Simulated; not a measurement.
# InGaAs2: convergence and cost, part 2 of 4

The task, for InGaAs2: relax the cell with several choices of k mesh.

DFT r2SCAN, scalar-relativistic, plane waves, PAW. Earlier steps stand in the parts before.

**4. Relaxing with k mesh 3×3×3**

The input, input.yaml:

```yaml
crystal:
  lattice:
    - [2.1144150349, 1.2207580896, 6.9005105933]
    - [-2.1144150349, 1.2207580896, 6.9005105933]
    - [0.0, -2.4415161791, 6.9005105933]
  atoms:
    - { symbol: In, position: [0.624858, 0.624858, 0.624858] }
    - { symbol: Ga, position: [0.124789, 0.124789, 0.124789] }
    - { symbol: As, position: [0.00475, 0.00475, 0.00475] }
    - { symbol: As, position: [0.495604, 0.495604, 0.495604] }
basis:
  ecutwfc: 500
kpoints:
  mp_grid: { grid: [3, 3, 3] }
hamiltonian:
  xc: r2scan
scf:
  occupations: { method: gaussian, width: 0.1 }
output:
  forces: true
  stress: true
  eigenvalues: true
relax:
  adjacent_minimum: "off"
  f_tol: 0.01
  max_steps: 60
  cell: { stress_tol: 0.05 }
```

Command:

```console
dft run input.yaml --threads 1 --pin off --max-ram 2560MiB --backend cpu --events-out ev --progress --plain --runs-dir out
```

What it wrote:

```text
Warning: RAYON_NUM_THREADS=1 ignored (pool sized by the plan → 1); use --threads N
basis.fft_grid_basis auto: the FFT boxes are laid along the combinations [[1, 0, -1], [0, 1, -1], [0, 0, 1]] of the cell's own vectors, 4.229, 4.229 and 7.320 Å long. The dense box has 32×32×54 points. Along the cell's own vectors, as sized, it would have 54×54×54, 2.85 times as many. Of the 6 symmetry operations that the crystal satisfies within crystal.symmetry.tolerance (time reversal apart; of a slab, those that keep its plane) the dense box along the cell's own vectors carries 6, and the one as laid loses 4 of those. basis.fft_grid_basis: typed keeps the cell's own vectors: state it where this run's energies or levels are differenced outside the engine with another run's, or held beside a run that keeps those vectors.
Engine: dft, x86_64-unknown-linux-gnu
Pseudopotentials: kind: paw
Pseudopotential: In, paw, valence charge 13, recommended cutoff 500 eV (meta_gga), In.paw
Pseudopotential: Ga, paw, valence charge 13, recommended cutoff 500 eV (meta_gga), Ga.paw
Pseudopotential: As, paw, valence charge 15, recommended cutoff 500 eV (meta_gga), As.paw
Functional definition: r2SCAN
  parameter k0 = 0.174
  parameter k1 = 0.065
  parameter a1 = 4.9479
  exchange = r2scan_x(k0 = k0, k1 = k1, a1 = a1)
  correlation = r2scan_c
Crystal: 4 atoms, lattice volume = 106.869 Å³
Basis set: ecut = 500 eV, 2743 PW (Γ), FFT grids on a1−a3, a2−a3, a3, exchange–correlation on 128×128×216 points (64 copies of the dense FFT grid, shifted against one another)
Bands: 34, of which v1, the nominal top of the filled ones, is band 28 counted from 1 (27 counted from 0)
Symmetry: 6 space group operations
Space group: R3m (ITA 160), of the structure as read, at distance tolerance 4.7e-5 Å
k-points: 6 of 27 (time reversal used)
Non-local potential: In, projectors of the file, l = 0: 2, l = 1: 2, l = 2: 2, l = 3: 2
Non-local potential: Ga, projectors of the file, l = 0: 2, l = 1: 2, l = 2: 3, l = 3: 1
Non-local potential: As, projectors of the file, l = 0: 2, l = 1: 2, l = 2: 3, l = 3: 1
PAW form: soft (Blöchl's): semilocal exchange-correlation on the pseudo side does not see the compensation charge
PAW frozen core: In, regenerated for the run's functional (the file was generated under x = pbe(κ = 0.804, μ = 0.2195149727645171), c = pbe(β = 0.06672455060314922))
PAW frozen core: Ga, regenerated for the run's functional (the file was generated under x = pbe(κ = 0.804, μ = 0.2195149727645171), c = pbe(β = 0.06672455060314922))
PAW frozen core: As, regenerated for the run's functional (the file was generated under x = pbe(κ = 0.804, μ = 0.2195149727645171), c = pbe(β = 0.06672455060314922))
PAW one-centre angular grid: In, 590 points (default); XC on 289 of its mesh's 2783 points in the sphere
PAW one-centre angular grid: Ga, 590 points (default); XC on 160 Gauss nodes
PAW one-centre angular grid: As, 590 points (default); XC on 160 Gauss nodes
Initial density: superposition of atomic densities (neutral atoms: chi_scale 0, normalization atom), corrected by the library's trained network
Initial wavefunctions: pseudopotential atomic-orbital guess
Functional: x = r2scan, c = r2scan; τ floored in thin density (d = 2e-4 eV/Å³)
SCF iter   1: F=—  HF=-19132.282367 eV  |F-HF|=—  |Δ(HF+E_count)|=         —  Δρ=7.66e-3  dr2=3.60e-2  dr2_τ=1.20e-2  ethr=1.77e-3  ⟨swp⟩=5.8  Hψ=818  notcnv=0
preconditioner: auto → LDOS  [insulator: Δε(μ)=0.803 eV  Ē_g=14.846 eV  σ=0.100 eV  W_gap=0.65  n_scr=28 (ndim 8)  ℏωp=21.6 eV  f_vac=0.113  D(μ)=1.14/eV (n_scr^D=2)  ε∞_Penn≈3.1  β→1.0]
SCF iter   2: F=—  HF=-19132.320698 eV  |F-HF|=—  |Δ(HF+E_count)|=   3.83e-2  Δρ=5.22e-3  dr2=2.65e-2  dr2_τ=2.29e-4  ethr=6.42e-5  ⟨swp⟩=2.0  Hψ=450  notcnv=0  defer=6
SCF iter   3: F=—  HF=-19132.296849 eV  |F-HF|=—  |Δ(HF+E_count)|=   2.38e-2  Δρ=1.36e-3  dr2=2.12e-3  dr2_τ=1.79e-5  ethr=4.73e-5  ⟨swp⟩=2.0  Hψ=396  notcnv=0  defer=6
SCF iter   4: F=—  HF=-19132.295779 eV  |F-HF|=—  |Δ(HF+E_count)|=   1.07e-3  Δρ=4.03e-4  dr2=3.30e-4  dr2_τ=4.96e-6  ethr=3.79e-6  ⟨swp⟩=2.0  Hψ=307  notcnv=0  defer=6
SCF iter   5: F=—  HF=-19132.295620 eV  |F-HF|=—  |Δ(HF+E_count)|=   1.59e-4  Δρ=9.49e-5  dr2=1.78e-5  dr2_τ=1.24e-7  ethr=5.90e-7  ⟨swp⟩=2.0  Hψ=367  notcnv=0  defer=6
SCF iter   6: F=—  HF=-19132.295619 eV  |F-HF|=—  |Δ(HF+E_count)|=   1.35e-6  Δρ=4.00e-5  dr2=5.09e-6  dr2_τ=7.01e-8  ethr=3.18e-8  ⟨swp⟩=2.0  Hψ=310  notcnv=0  defer=6
SCF iter   7: F=—  HF=-19132.295617 eV  |F-HF|=—  |Δ(HF+E_count)|=   1.39e-6  Δρ=8.70e-6  dr2=1.95e-7  dr2_τ=3.10e-9  ethr=9.09e-9  ⟨swp⟩=2.0  Hψ=307  notcnv=0  defer=6
SCF iter   8: F=-19132.295617 eV  HF=-19132.295617 eV  |F-HF|=2.15e-9  |Δ(HF+E_count)|=   5.12e-8  Δρ=3.18e-6  dr2=1.04e-8  dr2_τ=2.82e-10  ethr=1.79e-10  ⟨swp⟩=9.5  Hψ=953  notcnv=0
SCF 1 converged in 8 iterations: F = -19132.295617 eV  dr2 = 1.04e-8
relax step   1: F+E_penalty+E_count = -19132.29561723 eV  Δ(F+E_penalty+E_count) = +0.000e0 eV  max|allowed force component| = 1.888e-1 eV/Å  Δτ_max = 0.0000 Å  P = -1.532 GPa  Ω = 106.869 Å³  (8 SCF iters, dr2 threshold 1.00e-7 eV, accepted)
Crystal: 4 atoms, lattice volume = 103.281 Å³
Basis set: ecut = 500 eV, 2617 PW (Γ), FFT grids on a1−a3, a2−a3, a3, exchange–correlation on 128×128×216 points (64 copies of the dense FFT grid, shifted against one another)
Initial density: handed on by an earlier stage of this run
Initial wavefunctions: those handed on with the density
iter 1 solved again at ethr=1.67e-5 eV; its pass at ethr=3.10e-3 eV (dr2=9.37e-3 eV) is discarded
SCF iter   1: F=—  HF=-19132.270979 eV  |F-HF|=—  |Δ(HF+E_count)|=         —  Δρ=3.57e-3  dr2=9.44e-3  dr2_τ=2.50e-2  ethr=1.67e-5  ⟨swp⟩=2.0  Hψ=1092  notcnv=0
preconditioner: auto → Resta (q_TF=auto, 2.464 Å⁻¹)  ε∞=3.2  [insulator: Δε(μ)=0.226 eV  Ē_g=14.908 eV  σ=0.100 eV  W_gap=0.89  n_scr=28 (ndim 8)  ℏωp=21.9 eV  f_vac=0.098  D(μ)=0.32/eV (n_scr^D=0)  ε∞_Penn≈3.2]
SCF iter   2: F=—  HF=-19132.324733 eV  |F-HF|=—  |Δ(HF+E_count)|=   5.38e-2  Δρ=2.21e-3  dr2=3.58e-3  dr2_τ=3.29e-5  ethr=1.67e-5  ⟨swp⟩=2.2  Hψ=349  notcnv=0
SCF iter   3: F=—  HF=-19132.324683 eV  |F-HF|=—  |Δ(HF+E_count)|=   5.01e-5  Δρ=9.45e-4  dr2=7.33e-4  dr2_τ=5.71e-6  ethr=6.39e-6  ⟨swp⟩=2.0  Hψ=234  notcnv=0
SCF iter   4: F=—  HF=-19132.324841 eV  |F-HF|=—  |Δ(HF+E_count)|=   1.58e-4  Δρ=2.29e-4  dr2=5.68e-5  dr2_τ=8.18e-7  ethr=1.31e-6  ⟨swp⟩=2.0  Hψ=372  notcnv=0
SCF iter   5: F=—  HF=-19132.324804 eV  |F-HF|=—  |Δ(HF+E_count)|=   3.70e-5  Δρ=8.32e-5  dr2=9.80e-6  dr2_τ=1.27e-7  ethr=1.01e-7  ⟨swp⟩=2.0  Hψ=372  notcnv=0
SCF iter   6: F=—  HF=-19132.324807 eV  |F-HF|=—  |Δ(HF+E_count)|=   2.36e-6  Δρ=3.16e-5  dr2=1.37e-6  dr2_τ=1.50e-8  ethr=1.75e-8  ⟨swp⟩=2.0  Hψ=309  notcnv=0
SCF iter   7: F=-19132.324807 eV  HF=-19132.324807 eV  |F-HF|=2.51e-8  |Δ(HF+E_count)|=   7.89e-8  Δρ=1.35e-5  dr2=2.59e-7  dr2_τ=2.22e-9  ethr=7.14e-10  ⟨swp⟩=7.0  Hψ=1019  notcnv=0
SCF 2 converged in 7 iterations: F = -19132.324807 eV  dr2 = 2.59e-7
relax step   2: F+E_penalty+E_count = -19132.32480668 eV  Δ(F+E_penalty+E_count) = -2.919e-2 eV  max|allowed force component| = 2.577e-1 eV/Å  Δτ_max = 0.0410 Å  P = +0.165 GPa  Ω = 103.281 Å³  energy of the carried Pulay correction = +5.527e-4 eV  (7 SCF iters, dr2 threshold 4.00e-7 eV, accepted)
Crystal: 4 atoms, lattice volume = 103.529 Å³
iter 1 solved again at ethr=8.57e-6 eV; its pass at ethr=3.10e-3 eV (dr2=4.80e-3 eV) is discarded
SCF iter   1: F=—  HF=-19132.312448 eV  |F-HF|=—  |Δ(HF+E_count)|=         —  Δρ=2.11e-3  dr2=4.84e-3  dr2_τ=1.61e-2  ethr=8.57e-6  ⟨swp⟩=2.0  Hψ=843  notcnv=0
preconditioner: auto → Resta (q_TF=auto, 2.463 Å⁻¹)  ε∞=3.2  [insulator: Δε(μ)=0.283 eV  Ē_g=14.886 eV  σ=0.100 eV  W_gap=0.95  n_scr=28 (ndim 8)  ℏωp=21.9 eV  f_vac=0.105  D(μ)=0.16/eV (n_scr^D=0)  ε∞_Penn≈3.2]
SCF iter   2: F=—  HF=-19132.328785 eV  |F-HF|=—  |Δ(HF+E_count)|=   1.63e-2  Δρ=9.63e-4  dr2=6.07e-4  dr2_τ=4.00e-5  ethr=8.57e-6  ⟨swp⟩=2.0  Hψ=303  notcnv=0
SCF iter   3: F=—  HF=-19132.328818 eV  |F-HF|=—  |Δ(HF+E_count)|=   3.23e-5  Δρ=5.30e-4  dr2=2.10e-4  dr2_τ=2.46e-6  ethr=1.08e-6  ⟨swp⟩=1.2  Hψ=205  notcnv=0
SCF iter   4: F=—  HF=-19132.328872 eV  |F-HF|=—  |Δ(HF+E_count)|=   5.37e-5  Δρ=1.19e-4  dr2=1.31e-5  dr2_τ=2.48e-7  ethr=3.76e-7  ⟨swp⟩=2.0  Hψ=312  notcnv=0
SCF iter   5: F=—  HF=-19132.328859 eV  |F-HF|=—  |Δ(HF+E_count)|=   1.30e-5  Δρ=5.14e-5  dr2=1.94e-6  dr2_τ=2.72e-8  ethr=2.34e-8  ⟨swp⟩=2.0  Hψ=372  notcnv=0
SCF iter   6: F=-19132.328859 eV  HF=-19132.328859 eV  |F-HF|=9.99e-8  |Δ(HF+E_count)|=   8.23e-7  Δρ=1.17e-5  dr2=1.78e-7  dr2_τ=3.33e-9  ethr=7.14e-10  ⟨swp⟩=7.2  Hψ=988  notcnv=0
SCF 3 converged in 6 iterations: F = -19132.328859 eV  dr2 = 1.78e-7
relax step   3: F+E_penalty+E_count = -19132.32885946 eV  Δ(F+E_penalty+E_count) = -4.053e-3 eV  max|allowed force component| = 5.107e-2 eV/Å  Δτ_max = 0.0253 Å  P = +0.043 GPa  Ω = 103.529 Å³  energy of the carried Pulay correction = +5.139e-4 eV  (6 SCF iters, dr2 threshold 4.00e-7 eV, accepted)
Crystal: 4 atoms, lattice volume = 103.626 Å³
iter 1 solved again at ethr=2.76e-7 eV; its pass at ethr=3.10e-3 eV (dr2=1.55e-4 eV) is discarded
SCF iter   1: F=—  HF=-19132.328321 eV  |F-HF|=—  |Δ(HF+E_count)|=         —  Δρ=3.64e-4  dr2=1.58e-4  dr2_τ=7.19e-4  ethr=2.76e-7  ⟨swp⟩=2.0  Hψ=951  notcnv=0
preconditioner: auto → Resta (q_TF=auto, 2.462 Å⁻¹)  ε∞=3.2  [insulator: Δε(μ)=0.273 eV  Ē_g=14.881 eV  σ=0.100 eV  W_gap=0.94  n_scr=28 (ndim 8)  ℏωp=21.9 eV  f_vac=0.106  D(μ)=0.18/eV (n_scr^D=0)  ε∞_Penn≈3.2]
SCF iter   2: F=—  HF=-19132.329026 eV  |F-HF|=—  |Δ(HF+E_count)|=   7.05e-4  Δρ=1.58e-4  dr2=2.44e-5  dr2_τ=1.44e-6  ethr=2.76e-7  ⟨swp⟩=2.2  Hψ=283  notcnv=0
SCF iter   3: F=—  HF=-19132.329026 eV  |F-HF|=—  |Δ(HF+E_count)|=   5.73e-7  Δρ=9.21e-5  dr2=8.93e-6  dr2_τ=1.37e-7  ethr=4.36e-8  ⟨swp⟩=1.0  Hψ=204  notcnv=0
SCF iter   4: F=—  HF=-19132.329027 eV  |F-HF|=—  |Δ(HF+E_count)|=   1.18e-6  Δρ=2.32e-5  dr2=4.60e-7  dr2_τ=8.69e-9  ethr=1.60e-8  ⟨swp⟩=2.0  Hψ=312  notcnv=0
SCF iter   5: F=-19132.329027 eV  HF=-19132.329027 eV  |F-HF|=4.18e-8  |Δ(HF+E_count)|=   5.19e-7  Δρ=8.76e-6  dr2=6.74e-8  dr2_τ=1.51e-9  ethr=2.91e-10  ⟨swp⟩=6.8  Hψ=1006  notcnv=0
SCF 4 converged in 5 iterations: F = -19132.329027 eV  dr2 = 6.74e-8
relax step   4: F+E_penalty+E_count = -19132.32902699 eV  Δ(F+E_penalty+E_count) = -1.675e-4 eV  max|allowed force component| = 6.389e-3 eV/Å  Δτ_max = 0.0055 Å  P = -0.025 GPa  Ω = 103.626 Å³  energy of the carried Pulay correction = +4.987e-4 eV  (5 SCF iters, dr2 threshold 1.63e-7 eV, accepted)
Crystal: 4 atoms, lattice volume = 103.584 Å³
iter 1 solved again at ethr=1.93e-9 eV; its pass at ethr=3.10e-3 eV (dr2=1.08e-6 eV) is discarded
SCF iter   1: F=—  HF=-19132.329035 eV  |F-HF|=—  |Δ(HF+E_count)|=         —  Δρ=3.20e-5  dr2=1.30e-6  dr2_τ=4.17e-6  ethr=1.93e-9  ⟨swp⟩=3.0  Hψ=1059  notcnv=0
preconditioner: auto → Resta (q_TF=auto, 2.462 Å⁻¹)  ε∞=3.2  [insulator: Δε(μ)=0.270 eV  Ē_g=14.883 eV  σ=0.100 eV  W_gap=0.94  n_scr=28 (ndim 8)  ℏωp=21.9 eV  f_vac=0.105  D(μ)=0.19/eV (n_scr^D=0)  ε∞_Penn≈3.2]
SCF iter   2: F=—  HF=-19132.329044 eV  |F-HF|=—  |Δ(HF+E_count)|=   8.68e-6  Δρ=2.04e-5  dr2=4.67e-7  dr2_τ=3.97e-9  ethr=1.93e-9  ⟨swp⟩=2.2  Hψ=314  notcnv=0
SCF iter   3: F=—  HF=-19132.329044 eV  |F-HF|=—  |Δ(HF+E_count)|=   3.16e-8  Δρ=8.28e-6  dr2=6.62e-8  dr2_τ=1.93e-9  ethr=8.34e-10  ⟨swp⟩=2.0  Hψ=246  notcnv=0
SCF iter   4: F=—  HF=-19132.329044 eV  |F-HF|=—  |Δ(HF+E_count)|=   1.26e-8  Δρ=2.96e-6  dr2=5.04e-9  dr2_τ=1.22e-10  ethr=1.94e-11  ⟨swp⟩=3.2  Hψ=908  notcnv=0
SCF iter   5: F=-19132.329044 eV  HF=-19132.329044 eV  |F-HF|=7.28e-12  |Δ(HF+E_count)|=   5.97e-9  Δρ=9.72e-7  dr2=1.12e-9  dr2_τ=1.74e-11  ethr=9.00e-12  ⟨swp⟩=4.8  Hψ=757  notcnv=0
SCF 5 converged in 5 iterations: F = -19132.329044 eV  dr2 = 1.12e-9
relax step   5: F+E_penalty+E_count = -19132.32904368 eV  Δ(F+E_penalty+E_count) = -1.669e-5 eV  max|allowed force component| = 1.438e-3 eV/Å  Δτ_max = 0.0004 Å  P = +0.002 GPa  Ω = 103.584 Å³  energy of the carried Pulay correction = +5.053e-4 eV  (5 SCF iters, dr2 threshold 1.09e-8 eV, accepted)
Initial wavefunctions: pseudopotential atomic-orbital guess (no wavefunctions were taken with the density)
iter 1 solved again at ethr=9.02e-8 eV; its pass at ethr=3.10e-3 eV (dr2=5.05e-5 eV) is discarded
SCF iter   1: F=—  HF=-19132.328584 eV  |F-HF|=—  |Δ(HF+E_count)|=         —  Δρ=3.26e-5  dr2=2.78e-7  dr2_τ=4.70e-7  ethr=9.02e-8  ⟨swp⟩=3.0  Hψ=1265  notcnv=0
preconditioner: auto → Resta (q_TF=auto, 2.462 Å⁻¹)  ε∞=3.2  [insulator: Δε(μ)=0.271 eV  Ē_g=14.883 eV  σ=0.100 eV  W_gap=0.94  n_scr=28 (ndim 8)  ℏωp=21.9 eV  f_vac=0.105  D(μ)=0.19/eV (n_scr^D=0)  ε∞_Penn≈3.2]
SCF iter   2: F=—  HF=-19132.328587 eV  |F-HF|=—  |Δ(HF+E_count)|=   3.63e-6  Δρ=2.06e-5  dr2=1.60e-7  dr2_τ=1.15e-8  ethr=4.97e-10  ⟨swp⟩=2.0  Hψ=372  notcnv=0
SCF iter   3: F=—  HF=-19132.328587 eV  |F-HF|=—  |Δ(HF+E_count)|=   1.22e-7  Δρ=3.42e-6  dr2=6.27e-9  dr2_τ=7.92e-10  ethr=2.85e-10  ⟨swp⟩=2.0  Hψ=307  notcnv=0
SCF iter   4: F=—  HF=-19132.328587 eV  |F-HF|=—  |Δ(HF+E_count)|=   7.02e-9  Δρ=1.24e-6  dr2=9.38e-10  dr2_τ=1.75e-11  ethr=1.12e-11  ⟨swp⟩=2.0  Hψ=313  notcnv=0
SCF iter   5: F=—  HF=-19132.328587 eV  |F-HF|=—  |Δ(HF+E_count)|=  6.91e-11  Δρ=2.44e-7  dr2=3.82e-11  dr2_τ=1.79e-12  ethr=1.00e-12  ⟨swp⟩=3.7  Hψ=876  notcnv=0
SCF iter   6: F=-19132.328587 eV  HF=-19132.328587 eV  |F-HF|=0.00e0  |Δ(HF+E_count)|=  1.20e-10  Δρ=9.84e-8  dr2=3.36e-12  dr2_τ=2.50e-13  ethr=1.00e-12  ⟨swp⟩=4.0  Hψ=673  notcnv=0
SCF 6 converged in 6 iterations: F = -19132.328587 eV  dr2 = 3.36e-12
relax step   6: F+E_penalty+E_count = -19132.32858746 eV  Δ(F+E_penalty+E_count) = +4.562e-4 eV  max|allowed force component| = 1.427e-3 eV/Å  Δτ_max = 0.0000 Å  P = -0.002 GPa  Ω = 103.584 Å³  stress off target by 6.21e-3 GPa  SCF on the basis re-selected at this cell (its energy is not comparable with the rows above)  (6 SCF iters)
basis re-selected at this cell: Δ(F+E_penalty+E_count) = +4.562e-4 eV, ΔP = -0.004 GPa vs the last step (what re-selecting the basis moved, of the pressure what is left beyond the Pulay correction that the steps carried, after the strain that the cell walked since its last selection, with what the two solves' SCF thresholds leave and, on support functions, any second-order correction that the steps lacked; it is no measure of the basis error at this ecutwfc). This SCF's stress stands 6.21e-3 GPa from its target on what of the cell is left free (relax.cell.stress_tol is 5.00e-2 GPa) and its largest allowed force component is 1.43e-3 eV/Å (relax.f_tol is 1.00e-2 eV/Å): within both
SCF converged after 6 iterations
Free energy (F): -19132.328587 eV
Harris-Foulkes:  -19132.328587 eV  (|F-HF|=0.00e0)
Internal energy: -19132.327651 eV  (E = F + TS)
E sigma→0 (E₀):  -19132.328119 eV
Entropy (-TS):   -0.000936 eV (-0.234 meV/atom)
Fermi energy:    7.553763 eV
--- Per-component energies (eV) ---
  E_band       = -678.665125
  E_kinetic    = 564.748197
  E_local      = -7327.984606  (includes V_loc(G=0)·N_el)
  E_nonlocal   = -544.391156
  E_hartree    = 3622.561266
  E_xc         = -410.709454
  E_vxc        = -333.492259  (∫ρ·V_xc dr)
  E_paw        = -9886.205156  (= ΣΔE_a)
  E_vpaw       = -301.875891  (= ΣTr[D̂ρ^β])
  E_aug_tail   = -0.000043  (compensation charges beyond the density's cutoff)
  E_vtau       = 19.208122  (kinetic-family band-sum trace: ∫τ·v_τ [+ j·A + Jᵃ·Aᵃ] dr)
  E_ewald      = -5147.744359
  E_core_change = -2.602340  (= ΣΔE_core)
  E_smearing   = -0.000936  (= −TS)
  E_closure    = -0.000000  (closes the sum)
  Σ components = -19132.328587   (vs F -19132.328587, Δ=0.00e0)
--- Forces (eV/Å), atoms counted from 1 ---
  atom   1  In    -0.00000000     0.00000000     0.00024178
  atom   2  Ga    -0.00000000    -0.00000000    -0.00142683
  atom   3  As     0.00000000     0.00000000     0.00131003
  atom   4  As     0.00000000    -0.00000000    -0.00012543
  max |Σ_I F_I| component: 4.40e-7 eV/Å
--- Stress (GPa, compression-positive) ---
       -0.000202       0.000000      -0.000000
        0.000000      -0.000202      -0.000000
       -0.000000      -0.000000      -0.006214
  P = ⅓ Tr σ = -0.0022 GPa (-0.022 kbar)
--- Band table (eV; the first three rows and the last of 6) ---
  k-point 0: bands = ["-28.3105", "-28.2987", "-28.2987", "-28.2876", "-28.2876", "-28.1006", "-28.0831", "-28.0831", "-28.0554", "-28.0554", "-7.9282", "-7.8498", "-7.8498", "-7.8015", "-7.8015", "-7.5385", "-7.4567", "-7.4567", "-7.3410", "-7.3410", "-5.1134", "-3.3727", "1.2501", "6.1457", "6.1457", "7.1970", "7.4077", "7.4077", "7.6785", "8.6470", "11.3601", "11.3601", "11.7511", "12.3390"]
  k-point 1: bands = ["-28.3102", "-28.2989", "-28.2987", "-28.2876", "-28.2870", "-28.1004", "-28.0833", "-28.0831", "-28.0555", "-28.0549", "-7.9214", "-7.8791", "-7.8364", "-7.8068", "-7.7975", "-7.5752", "-7.4602", "-7.4236", "-7.3583", "-7.3315", "-4.1223", "-2.9795", "1.3209", "3.0051", "3.8367", "5.4081", "5.7682", "6.0557", "9.5337", "10.3976", "11.5319", "13.1824", "13.3607", "13.6421"]
  k-point 2: bands = ["-28.3102", "-28.2989", "-28.2987", "-28.2876", "-28.2870", "-28.1004", "-28.0833", "-28.0831", "-28.0555", "-28.0549", "-7.9238", "-7.8795", "-7.8372", "-7.8071", "-7.7977", "-7.5728", "-7.4606", "-7.4225", "-7.3576", "-7.3312", "-4.0795", "-3.0275", "1.3207", "2.4234", "4.5087", "5.0606", "6.6107", "6.6551", "8.7804", "9.5613", "11.0609", "12.3738", "12.5727", "14.1707"]
  k-point 5: bands = ["-28.3102", "-28.2989", "-28.2987", "-28.2876", "-28.2870", "-28.1004", "-28.0833", "-28.0831", "-28.0555", "-28.0549", "-7.9217", "-7.8808", "-7.8364", "-7.8072", "-7.7976", "-7.5769", "-7.4570", "-7.4236", "-7.3580", "-7.3313", "-3.7626", "-3.4813", "1.6234", "2.5186", "4.8944", "5.2079", "5.5250", "6.3447", "9.2189", "10.0629", "10.3683", "12.4259", "12.9714", "14.0662"]
--- Relaxed structure (5 steps of the walk, 5 accepted, 1 SCFs on fresh bases) ---
  F+E_penalty+E_count = -19132.32858746 eV   max|allowed force component| = 1.427e-3 eV/Å   (the final SCF, on the basis selected at the relaxed cell)
  cell:  # Å, volume = 103.5843 Å³
    - [2.1137002355923964, 1.2203454000216103, 6.6929368966208305]
    - [-2.1137002355923964, 1.2203454000216103, 6.6929368966208305]
    - [-4.179035005649095e-34, -2.440690799994725, 6.692936896629672]
  atoms:
    - { symbol: In, position: [0.6252155307000945, 0.6252155307000945, 0.6252155307000945] }
    - { symbol: Ga, position: [0.12597466113290406, 0.12597466113290406, 0.12597466113290406] }
    - { symbol: As, position: [0.004733973088672496, 0.004733973088672496, 0.004733973088672495] }
    - { symbol: As, position: [0.4940768350783289, 0.4940768350783289, 0.4940768350783289] }
```

Wall time 86 s (1 thread of Intel Xeon at 2.50GHz (Skylake/Cascade Lake), shared host); peak memory 0.62 GiB.

Relaxation path:

```csv
step,energy from step 1 (eV/cell),largest force component (eV/Å),pressure (GPa),volume (Å³)
1,0.0000,0.1888,-1.53,106.87
2,-0.0292,0.2577,0.16,103.28
3,-0.0332,0.0511,0.04,103.53
4,-0.0334,0.0064,-0.02,103.63
5,-0.0334,0.0014,0.00,103.58
6,-0.0330,0.0014,0.00,103.58
```

Step 1 is the start. Step 6 repeats the geometry before it on a plane-wave basis chosen anew for that cell, so its energy need not be comparable with the rows above.

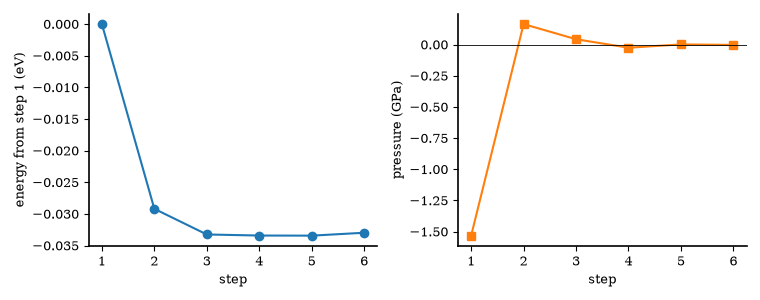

Energy and pressure along the relaxation.

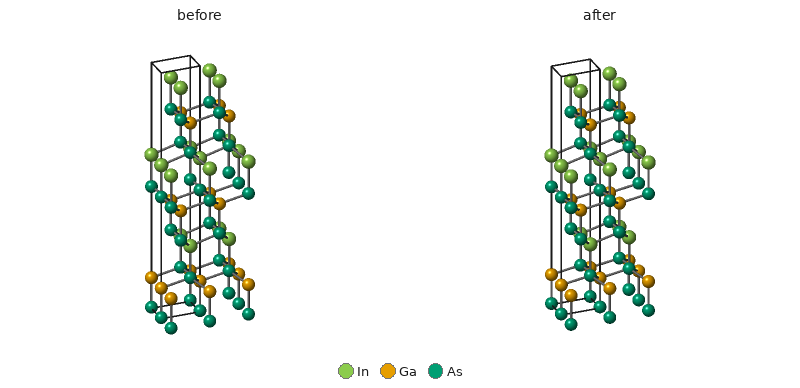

The structure before (left) and after (right) the relaxation, drawn at the same scale.

Lengths and angles in the start's conventional setting:

|  | before | after | change |
| --- | --- | --- | --- |
| a (Å) | 4.229 | 4.227 | 0.0 % |
| b (Å) | 4.229 | 4.227 | 0.0 % |
| c (Å) | 20.702 | 20.079 | -3.0 % |
| volume (Å³/atom) | 26.72 | 25.90 | -3.1 % |
| shortest distance (Å) | 2.485 | 2.434 | -2.0 % |
| space group (0.01 Å) | R3m | R3m | same |

The run keeps the 6 symmetry operations of the start, so it could not have lowered the symmetry.

Read-out: -4783.0820 eV/atom at zero smearing, volume 25.90 Å³/atom and a gap of 0.27 eV on the mesh.

(Part 2 of 4 ends here.)
